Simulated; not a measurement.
# BGeH (singlet): one geometry, many settings at distance B2–H3 = 1.188 Å

What do other methods and options give for BGeH (singlet) at this geometry, and how long do they take?

Method: the settings change from run to run; program: unnamed code, Gaussian basis.

16 further runs of the same task are left out: 12 that didn't finish, 4 set aside as unsound or not needed.

## Step 1: What is computed

The geometry derives from a PBE0/def2-TZVP stationary point (not a proven minimum). One bond is set to the value named and the two fragments are kept rigid. No spin-orbit coupling is included. The filled d shell of Ge may be among the frozen orbitals whatever the setting's name suggests; the logs give the count.

3 atoms, charge 0, spin multiplicity 1.

Atoms are counted from 1 here; the program's logs count them from 0.

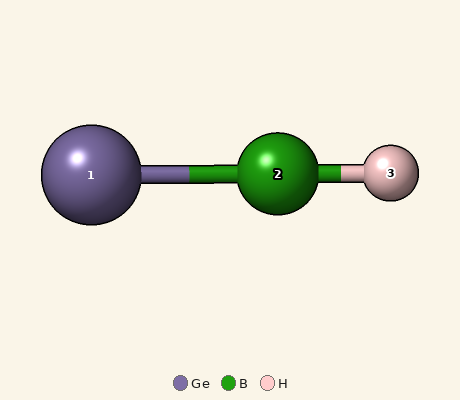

The structure; germanium purple, boron green, hydrogen pink; atoms are numbered from 1 in the order of the file.

## Step 2: NEVPT4(SD)(14,7)/STO-3G

Input file in.yaml:

```yaml
crystal:
  periodic: [false, false, false]
  atoms:
    - {symbol: Ge, position_ang: [0.000000, 0.000000, 1.704490]}
    - {symbol: B, position_ang: [0.000000, 0.000000, -0.258320]}
    - {symbol: H, position_ang: [0.000000, 0.000000, -1.446169]}
basis:
  gaussian: {orbitals: STO-3G}
hamiltonian: {pseudopotentials: {relativity: scalar}}
correlation: {method: fic_nevpt4_sd, electrons: all, active_space: {window: {electrons: 14, orbitals: 7}}}
```

On the command line:

```
$ dft run in.yaml --threads 1 --pin off --events-out ev --progress --plain --max-ram 2393MiB
```

The program printed:

```text
Functional definition: HF
  name "HF"
  cite "Fock, Z. Phys. 61, 126 (1930) doi:10.1007/BF01340294"
  parent pbe
  exchange = exact_x
  correlation = 0
248 factors; integrals over basis functions are off by at most 3.5e-5 eV
mean field evaluation 1: about -56960.7540 eV, gradient 1.3e1 eV
mean field evaluation 2: about -56960.7538 eV, gradient 1.3e1 eV
mean field evaluation 4: about -56961.7338 eV, gradient 1.7e0 eV
mean field evaluation 8: about -56961.7678 eV, gradient 7.6e-3 eV
mean field evaluation 16: about -56955.3118 eV, gradient 9.3e-1 eV
mean field evaluation 32: about -56952.2266 eV, gradient 1.1e1 eV
mean field evaluation 64: about -56961.7762 eV, gradient 2.9e-3 eV
mean field -56961.76783710 eV, -2093.3063579404 hartree, gradient 8.5e-6 eV, S^2 0.000000; 6 other end points of the search recorded, 0 dependent functions left out; unrestricted orbitals would lower it
reference -56961.76783710 eV, -2093.3063579404 hartree; 19, 19 occupied and 5, 5 virtual orbitals, 248 factors
state -56961.76783710 eV, -2093.3063579404 hartree
state -56961.76783710 eV, -2093.3063579404 hartree; corrected -56964.63945340 eV, -2093.4118878931 hartree
WARN: 7 active orbitals are nearly empty or full. The corrections depend on them more than the energy does, and are more stable in an active space without them
Total energy: -56964.63945340 eV, -2093.4118878931 hartree
Relativity: scalar
```

Run time: 1.6 s. Hardware: 1 thread of Intel Xeon 6975P-C, shared host.

From the report: 1 determinant; active occupations 2.00, 2.00, 2.00, 2.00, 2.00, 2.00, 2.00. The report marks this result as in doubt.

## Step 3: CCSD on UHF/STO-3G

Input file in.yaml:

```yaml
crystal:
  periodic: [false, false, false]
  atoms:
    - {symbol: Ge, position_ang: [0.000000, 0.000000, 1.704490]}
    - {symbol: B, position_ang: [0.000000, 0.000000, -0.258320]}
    - {symbol: H, position_ang: [0.000000, 0.000000, -1.446169]}
basis:
  gaussian: {orbitals: STO-3G}
magnetization: {spin_polarized: true, initial_magnetization: 0}
correlation: {method: ccsd, electrons: valence}
accuracy: high
```

Same command.

The program printed, shortened:

```text
Functional definition: HF
  name "HF"
  cite "Fock, Z. Phys. 61, 126 (1930) doi:10.1007/BF01340294"
  parent pbe
[...]
318 factors; integrals over basis functions are off by at most 1.9e-8 eV
[...]
mean field -56505.25025316 eV, -2076.5296461695 hartree, gradient 6.8e-8 eV, S^2 1.010632; 24 other end points of the search recorded, 0 dependent functions left out
determinant -56505.25025316 eV, -2076.5296461695 hartree, with singles and doubles -56507.69045743 eV, -2076.6193220224 hartree
determinant -56505.08129964 eV, -2076.5234372420 hartree, with singles and doubles -56507.70395243 eV, -2076.6198179542 hartree
determinant -56504.79691814 eV, -2076.5129864147 hartree, with singles and doubles -56507.32688278 eV, -2076.6059609002 hartree
determinant -56504.23797523 eV, -2076.4924456415 hartree, with singles and doubles -56507.36364642 eV, -2076.6073119393 hartree
[...]
determinant -56505.08129964 eV, -2076.5234372420 hartree, with singles and doubles -56507.75183678 eV, -2076.6215776716 hartree
determinant -56504.79691814 eV, -2076.5129864147 hartree, with singles and doubles -56507.35551478 eV, -2076.6070131070 hartree
determinant -56504.23797523 eV, -2076.4924456415 hartree, with singles and doubles -56507.36409588 eV, -2076.6073284567 hartree
10 core orbitals not correlated: weight in the atoms' cores, before any rotation towards them, 1.000 or more for the frozen orbitals, at most 0.000 for the correlated occupied ones
reference -56505.08129961 eV, -2076.5234372410 hartree; 9, 9 occupied and 5, 5 virtual orbitals, 318 factors
second order -1.96589621 eV of doubles, -0.00000000 eV of singles
cycle   1  -2.67053977 eV  change   -2.6e-6 eV  update   3.8e-5
[...]
cycle  29  -2.67054246 eV  change  -4.3e-10 eV  update   1.9e-9
WARN: the results are in doubt because among natural orbitals full CI differs from the method by +0.268 eV
Total energy: -56507.75184207 eV, -2076.6215778662 hartree
In doubt: among natural orbitals full CI differs from the method by +0.268 eV
```

Wall time 2.4 s (1 thread of Intel Xeon 6975P-C, shared host).

From the report: ⟨S²⟩ of the determinant 1.001 (pure singlet: 0.00); correlation -2.6705 eV; T1 0.011; largest double amplitude 0.30. The determinant is far from a pure spin state, so its energy mixes those of several spin states (harmless only where they are near-degenerate, as at dissociation). The program marks this result as in doubt; its last lines say why.

## Step 4: CCSD/def2-SVPD

in.yaml: that of step 3 with these lines changed.

```diff
@@ -7,5 +7,5 @@
 basis:
-  gaussian: {orbitals: STO-3G}
+  gaussian: {orbitals: def2-SVPD, fitting: {mean_field: def2-universal-jkfit}}
 magnetization: {spin_polarized: true, initial_magnetization: 0}
-correlation: {method: ccsd, electrons: valence}
-accuracy: high
+hamiltonian: {xc: {name: r2SCAN}}
+correlation: {method: ccsd, electrons: outside_noble_gas}
```

Same command.

The program printed, shortened:

```text
Functional definition: r2SCAN
  name "r2SCAN"
  cite "Furness, Kaplan, Ning, Perdew & Sun, J. Phys. Chem. Lett. 11, 8208 (2020) doi:10.1021/acs.jpclett.0c02405"
  cite "Furness, Kaplan, Ning, Perdew & Sun, J. Phys. Chem. Lett. 11, 9248 (2020) doi:10.1021/acs.jpclett.0c03077"
  parent r2scan
[...]
359 factors; integrals over basis functions are off by at most 2.4e-1 eV
[...]
mean field -57199.23294394 eV, -2102.0330396571 hartree, gradient 2.3e-6 eV, S^2 1.009640; 11 other end points of the search recorded, 0 dependent functions left out
15 core orbitals not correlated: weight in the atoms' cores, before any rotation towards them, 0.999 or more for the frozen orbitals, at most 0.000 for the correlated occupied ones
reference -57150.26079539 eV, -2100.2333463924 hartree; 4, 4 occupied and 47, 47 virtual orbitals, 359 factors
second order -3.75061741 eV of doubles, -0.18369784 eV of singles
cycle   1  -4.40135588 eV  change   -4.7e-1 eV  update   6.6e-2
[...]
cycle  12  -4.64126160 eV  change    3.6e-6 eV  update   8.6e-6
WARN: the results are in doubt because among natural orbitals full CI differs from the method by +0.390 eV
Total energy: -57154.90205699 eV, -2100.4039096102 hartree
In doubt: among natural orbitals full CI differs from the method by +0.390 eV
```

It took 13 s on 1 thread of Intel Xeon 6975P-C, shared host.

From the report: ⟨S²⟩ of the determinant 1.010 (pure singlet: 0.00); correlation -4.6413 eV; T1 0.018; largest double amplitude 0.13. The determinant is far from a pure spin state, so its energy mixes those of several spin states (harmless only where they are near-degenerate, as at dissociation). The orbitals are Kohn-Sham ones, so correlation energy and T1 don't compare with those on Hartree-Fock orbitals. The program marks this result as in doubt; its last lines say why.

## Step 5: CCSD on UHF/6-31G*

Input file in.yaml:

```yaml
crystal:
  periodic: [false, false, false]
  atoms:
    - {symbol: Ge, position_ang: [0.000000, 0.000000, 1.704490]}
    - {symbol: B, position_ang: [0.000000, 0.000000, -0.258320]}
    - {symbol: H, position_ang: [0.000000, 0.000000, -1.446169]}
basis:
  gaussian: {orbitals: "6-31G*"}
magnetization: {spin_polarized: true, initial_magnetization: 0}
correlation: {method: ccsd, electrons: outside_noble_gas, diis_vectors: 2}
output: {forces: true}
```

Launched as before.

The program printed, shortened:

```text
Functional definition: HF
  name "HF"
  cite "Fock, Z. Phys. 61, 126 (1930) doi:10.1007/BF01340294"
  parent pbe
[...]
481 factors; integrals over basis functions are off by at most 6.9e-4 eV
[...]
mean field -57150.60454568 eV, -2100.2459789825 hartree, gradient 5.1e-6 eV, S^2 1.008081; 21 other end points of the search recorded, 0 dependent functions left out
determinant -57150.60454568 eV, -2100.2459789825 hartree, with singles and doubles -57154.68549438 eV, -2100.3959510812 hartree
determinant -57149.87016305 eV, -2100.2189909187 hartree, with singles and doubles -57154.19541956 eV, -2100.3779411638 hartree
determinant -57149.75615467 eV, -2100.2148011879 hartree, with singles and doubles -57154.22984158 eV, -2100.3792061495 hartree
determinant -57148.53818824 eV, -2100.1700417472 hartree, with singles and doubles -57152.74539495 eV, -2100.3246537423 hartree
[...]
15 core orbitals not correlated: weight in the atoms' cores, before any rotation towards them, 1.000 or more for the frozen orbitals, at most 0.000 for the correlated occupied ones
reference -57150.60454568 eV, -2100.2459789825 hartree; 4, 4 occupied and 33, 33 virtual orbitals, 481 factors
second order -3.28487270 eV of doubles, -0.00000000 eV of singles
cycle   1  -4.08635101 eV  change   -3.8e-7 eV  update   3.9e-6
[...]
cycle   7  -4.08635172 eV  change   -2.5e-8 eV  update   9.6e-8
WARN: the results are in doubt because among natural orbitals full CI differs from the method by +0.415 eV
[...]
Total energy: -57154.69089739 eV, -2100.3961496383 hartree
Atom 0 at     0.000000     0.000000     1.704490 Å, force     0.000000    -0.000000    -0.079684 eV/Å
Atom 1 at     0.000000     0.000000    -0.258320 Å, force    -0.000000    -0.000000     0.147834 eV/Å
Atom 2 at     0.000000     0.000000    -1.446169 Å, force     0.000000    -0.000000    -0.068150 eV/Å
Dipole moment:     0.000000    -0.000000    -0.203704 e Å
In doubt: among natural orbitals full CI differs from the method by +0.415 eV
```

Run time: 8 s. Hardware: 1 thread of Intel Xeon 6975P-C, shared host.

From the report: ⟨S²⟩ of the determinant 1.008 (pure singlet: 0.00); correlation -4.0864 eV; T1 0.017; largest double amplitude 0.14. The determinant is far from a pure spin state, so its energy mixes those of several spin states (harmless only where they are near-degenerate, as at dissociation). Mind the lines of doubt at the end of the log.

## Step 6: CCSDTQ on RHF/STO-3G

Input file in.yaml:

```yaml
crystal:
  periodic: [false, false, false]
  atoms:
    - {symbol: Ge, position_ang: [0.000000, 0.000000, 1.704490]}
    - {symbol: B, position_ang: [0.000000, 0.000000, -0.258320]}
    - {symbol: H, position_ang: [0.000000, 0.000000, -1.446169]}
basis:
  gaussian: {orbitals: STO-3G}
magnetization: {spin_polarized: false}
correlation: {method: ccsdtq, electrons: valence}
```

The command is unchanged.

The program printed, shortened:

```text
Functional definition: HF
  name "HF"
  cite "Fock, Z. Phys. 61, 126 (1930) doi:10.1007/BF01340294"
  parent pbe
[...]
307 factors; integrals over basis functions are off by at most 3.4e-8 eV
[...]
mean field -56504.23797516 eV, -2076.4924456392 hartree, gradient 5.8e-7 eV, S^2 0.000000; 6 other end points of the search recorded, 0 dependent functions left out; unrestricted orbitals would lower it
determinant -56504.23797516 eV, -2076.4924456392 hartree, with singles and doubles -56507.36415521 eV, -2076.6073306367 hartree
determinant -56497.86895189 eV, -2076.2583883509 hartree, with singles and doubles -56502.50072493 eV, -2076.4286028707 hartree
unrestricted determinant -56505.25025310 eV, -2076.5296461672 hartree, S^2 1.0106
10 core orbitals not correlated: weight in the atoms' cores, before any rotation towards them, 1.000 or more for the frozen orbitals, at most 0.000 for the correlated occupied ones
reference -56504.23797516 eV, -2076.4924456392 hartree; 9, 9 occupied and 5, 5 virtual orbitals, 307 factors
second order -2.30538757 eV of doubles, -0.00000000 eV of singles
cycle   1  -2.76164381 eV  change   -4.6e-1 eV  update   9.0e-2
[...]
cycle  37  -3.25370697 eV  change   7.5e-10 eV  update   1.7e-6
WARN: these amplitudes may be one of several solutions (largest doubles amplitude 0.94, level shift 0.00 eV)
Total energy: -56507.49168213 eV, -2076.6120171648 hartree
```

Wall time 26 s (1 thread of Intel Xeon 6975P-C, shared host); peak memory 0.38 GiB.

From the report: correlation -3.2537 eV; T1 0.010; largest double amplitude 0.94. The report flags that the cluster equations may have other roots.

## Step 7: The runs in one table

 † marks a result that the program doubts.

| level | correlated | functions | energy (eV) | time |
| --- | --- | --- | --- | --- |
| NEVPT4(SD)(14,7)/STO-3G (relativity set) † | all | 24 | -56964.6395 | 1.6 s |
| CCSD on UHF/STO-3G † | valence | 24 | -56507.7518 | 2.4 s |
| CCSD/def2-SVPD (on r2SCAN orbitals) † | outside noble gas | 66 | -57154.9021 | 13 s |
| CCSD on UHF/6-31G* † | outside noble gas | 52 | -57154.6909 | 8 s |
| CCSDTQ on RHF/STO-3G † | valence | 24 | -56507.4917 | 26 s |

## Step 8: Outcome

| quantity | value |
| --- | --- |
| runs | 5 |
| quickest | NEVPT4(SD)(14,7)/STO-3G (relativity set) †, 1.6 s |
| slowest | CCSDTQ on RHF/STO-3G †, 26 s |

**Reading.** Total energies in different bases, with other cores or another treatment of relativity can't be set against each other. CCSDTQ on RHF/STO-3G † took 16 times as long as NEVPT4(SD)(14,7)/STO-3G (relativity set) †; the jobs differ in more than the method.
